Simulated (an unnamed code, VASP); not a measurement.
# KAsF6 (KAsF6 (R-3)): VASP beside the unnamed code, part 2 of 2

Wanted: the spread between two codes on one cell, functional and k mesh.  The structure shown is the end of the unnamed-code relaxation below.

VASP 6.6.1 and the unnamed code.

So far: The starting structure; the unnamed code: relaxation, PBEsol; VASP: single point, PBEsol.

## (3) VASP: single point, PBEsol (continued)

Level of this step: PBEsol; plane waves and PAW (K_sv, As, F) (VASP).

Numbers of over 12 decimals in the logs are rounded to 6 here.

OUTCAR, selected parts (step 3):

```text
ion  position               nearest neighbor table
   1  0.500  0.500  0.500-
   2  0.000  0.000  0.000-   4 1.75   6 1.75   5 1.75   8 1.75   7 1.75   3 1.75
   3  0.278  0.924  0.224-   2 1.75
   4  0.224  0.278  0.924-   2 1.75
   5  0.076  0.776  0.722-   2 1.75
   6  0.776  0.722  0.076-   2 1.75
   7  0.722  0.076  0.776-   2 1.75
   8  0.924  0.224  0.278-   2 1.75

  LATTYP: Found a trigonal (rhomboedric) cell.
 ALAT       =     4.9356201722
 COS(alpha) =    -0.1421190882

 Subroutine GETGRP returns: Found  6 space group operations
 (whereof  6 operations were pure point group operations)

The static configuration has the point symmetry S_6 .

 Found     40 irreducible k-points:

   k-points           NKPTS =     40   k-points in BZ     NKDIM =     40   number of bands    NBANDS=     36

   dimension x,y,z NGX =    40 NGY =   40 NGZ =   40
   dimension x,y,z NGXF=    80 NGYF=   80 NGZF=   80

   ENCUT  =  520.0 eV  38.22 Ry    6.18 a.u.   9.18  9.18  9.18*2*pi/ulx,y,z

   NELECT =      56.0000    total number of electrons

 k-points in reciprocal lattice and weights: Automatic mesh
   0.00000000  0.00000000  0.00000000       0.005
   0.16666667  0.00000000  0.00000000       0.028
   0.33333333  0.00000000  0.00000000       0.028
   0.50000000 -0.00000000  0.00000000       0.014
   0.16666667  0.16666667  0.00000000       0.028
   0.33333333  0.16666667  0.00000000       0.028
  -0.33333333  0.00000000 -0.16666667       0.028
   0.50000000  0.16666667 -0.00000000       0.028
   0.50000000  0.00000000 -0.16666667       0.028
[...]
-0.33333333  0.50000000  0.33333333       0.028
   0.50000000  0.50000000  0.50000000       0.005

 average (electrostatic) potential at core
       1 -35.4033       2 -56.9102       3 -79.5126       4 -79.5126       5 -79.5126
       6 -79.5126       7 -79.5126       8 -79.5126

 E-fermi :  -2.8430

 k-point     1 :       0.0000    0.0000    0.0000
  band No.  band energies     occupation
    ...
     24      -3.6112      2.00000
     25      -3.6112      2.00000
     26      -3.3804      2.00000
     27      -3.3804      2.00000
     28      -2.9385      2.00000
     29       2.2977      0.00000
     30       6.9423      0.00000
     31       8.7555      0.00000
     32       8.7555      0.00000
     33       8.9740      0.00000
    ...

 k-point     2 :       0.1667    0.0000    0.0000
  band No.  band energies     occupation
    ...
     24      -3.7381      2.00000
     25      -3.6141      2.00000
     26      -3.3708      2.00000
     27      -3.3239      2.00000
     28      -2.9688      2.00000
     29       2.4828      0.00000
     30       6.9415      0.00000
     31       8.3358      0.00000
     32       8.5011      0.00000
     33       8.8870      0.00000
    ...

 k-point     3 :       0.3333    0.0000    0.0000
  band No.  band energies     occupation
    ...
     24      -3.9026      2.00000
     25      -3.6191      2.00000
     26      -3.3589      2.00000
     27      -3.2360      2.00000
     28      -3.0377      2.00000
     29       2.8648      0.00000
     30       6.8617      0.00000
     31       7.9292      0.00000
     32       8.4068      0.00000
     33       8.6919      0.00000
    ...

  Total        0.7426355      0.7426355      0.8473080      0.0000000     -0.0000000     -0.0000000
  in kB       10.2415440     10.2415440     11.6850630      0.0000003     -0.0000000     -0.0000000
  external PRESSURE =      10.7227170 kB  Pullay stress =       0.0000000 kB

  energy-cutoff  :      520.00
  volume of cell :      116.18
      direct lattice vectors                 reciprocal lattice vectors
     3.729773231  2.153385579  2.410823236     0.134056407  0.077397503  0.138265356
    -3.729773231  2.153385579  2.410823236    -0.134056407  0.077397503  0.138265356
     0.000000000 -4.306771158  2.410823236     0.000000000 -0.154795006  0.138265356

 POSITION                                       TOTAL-FORCE (eV/Angst)
 -----------------------------------------------------------------------------------
      0.00000     -0.00000      3.61623        -0.000000      0.000000      0.000000
      0.00000      0.00000      0.00000        -0.000000      0.000000      0.000000
     -2.41251      1.62386      3.43772         0.217269     -0.087213      0.168689
     -0.20005     -2.90123      3.43772        -0.033106      0.231767      0.168689
     -2.61256     -1.27736      3.79475         0.184163      0.144554     -0.168689
      0.20005      2.90123      3.79475         0.033106     -0.231767     -0.168689
      2.41251     -1.62386      3.79475        -0.217269      0.087213     -0.168689
      2.61256      1.27736      3.43772        -0.184163     -0.144554      0.168689
 -----------------------------------------------------------------------------------
    total drift:                                0.000000     -0.000000      0.000000

  FREE ENERGIE OF THE ION-ELECTRON SYSTEM (eV)
  ---------------------------------------------------
  free  energy   TOTEN  =       -37.4487395514 eV

  energy  without entropy=      -37.4487395514  energy(sigma->0) =      -37.44873955

 total charge
# of ion       s       p       d       tot
------------------------------------------
    1        1.948   5.571   0.012   7.531
    2        1.007   1.276   0.475   2.758
    3        1.746   4.348   0.000   6.094
    4        1.746   4.348   0.000   6.094
    5        1.746   4.348   0.000   6.094
    6        1.746   4.348   0.000   6.094
    7        1.746   4.348   0.000   6.094
    8        1.746   4.348   0.000   6.094
--------------------------------------------------
tot         13.433  32.933   0.487  46.853

[... 3 further parts left out ...]
```

The gap is read on the k-mesh alone, so it is an upper bound where the band edges lie off the mesh. The PAW data sets were made with PBE, which is usual practice but a small mismatch for other functionals.

## (4) Differences

Known differences besides the PAW data sets themselves: fixed occupations in the unnamed code, narrow Gaussian smearing in VASP; the data sets hold 66 valence electrons in the unnamed code (default PAW (the set named soft_2) files) and 56 in VASP; the cutoff is 420 eV in the unnamed code and 520 eV in VASP; the unnamed code makes its cores anew for this functional, VASP keeps those of its PBE data sets; VASP leaves aspherical gradient terms in its spheres out (LASPH is not set), the unnamed code keeps them; the unnamed code's pressure holds a Pulay correction, VASP's none. Total energies have different zeros and are not compared.

Compared:

```
              quantity  unnamed  VASP  difference
        pressure (GPa)    0.01   1.07       -1.06
gap on the k mesh (eV)   5.306  5.236      +0.070
```

Forces (eV/Å; atoms numbered as in POSCAR):

```csv
atom,"unnamed code x, y, z","VASP x, y, z"
K1,"0.000, 0.000, 0.000","0.000, 0.000, 0.000"
As2,"0.000, 0.000, 0.000","0.000, 0.000, 0.000"
F3,"-0.001, 0.001, 0.000","0.217, -0.087, 0.169"
F4,"0.000, -0.001, 0.000","-0.033, 0.232, 0.169"
F5,"-0.001, -0.001, 0.000","0.184, 0.145, -0.169"
F6,"0.000, 0.001, 0.000","0.033, -0.232, -0.169"
F7,"0.001, -0.001, 0.000","-0.217, 0.087, -0.169"
F8,"0.001, 0.001, 0.000","-0.184, -0.145, 0.169"
```

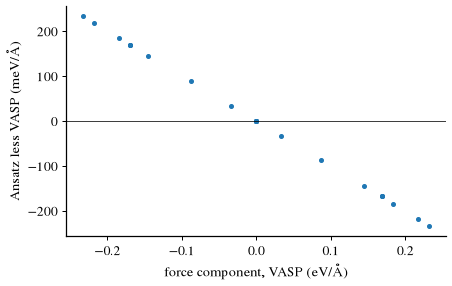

Difference of the force components against their size.

The forces differ by 145 meV/Å r.m.s., which is 100.4 % of the r.m.s. force of 0.14 eV/Å (both taken over all components).

## (5) Looking for the cause

The difference is large enough to ask for its cause, so further runs change the set-up of one program at a time, as the table lists.

```
                                                                   run  r.m.s. force difference (meV/Å)
                                                              as above                              145
VASP with the data sets K_sv_GW, As_GW and F_GW and a cutoff of 790 eV                              101
      VASP with the data sets K_sv, As and F_h and a cutoff of 1240 eV                               89
```

## (6) Results

- r.m.s. force difference (single point, PBEsol): 145 meV/Å
- difference in pressure (single point, PBEsol): -1.1 GPa
- difference in gap on the k mesh (single point, PBEsol): 0.070 eV

In words: The r.m.s. force difference is 145 meV/Å (single point, PBEsol), beyond the 12 meV/Å picked in this series as the mark of a large difference. Also far apart in the single point, PBEsol pair: the difference in pressure, -1.1 GPa. For single point, PBEsol: VASP with the data sets K_sv, As and F_h and a cutoff of 1240 eV cuts the r.m.s. force difference from 145 to 89 meV/Å; whether that points to the cause isn't shown. Differences of this kind measure data sets and numerical settings, not the functional's error against experiment.

[Lines on the potential files, build, host, timing and source positions are cut from VASP's logs without a mark.]

[Logs are printed without paths, hosts, clocks, repeated set-up lines and the standing remarks that a program may print on its own settings, such as how far it seeks lower states.]

[Hosts, paths, dates, database ids (printed as entryN), source tags and the programs' standing remarks are cut or masked in the printed files.]
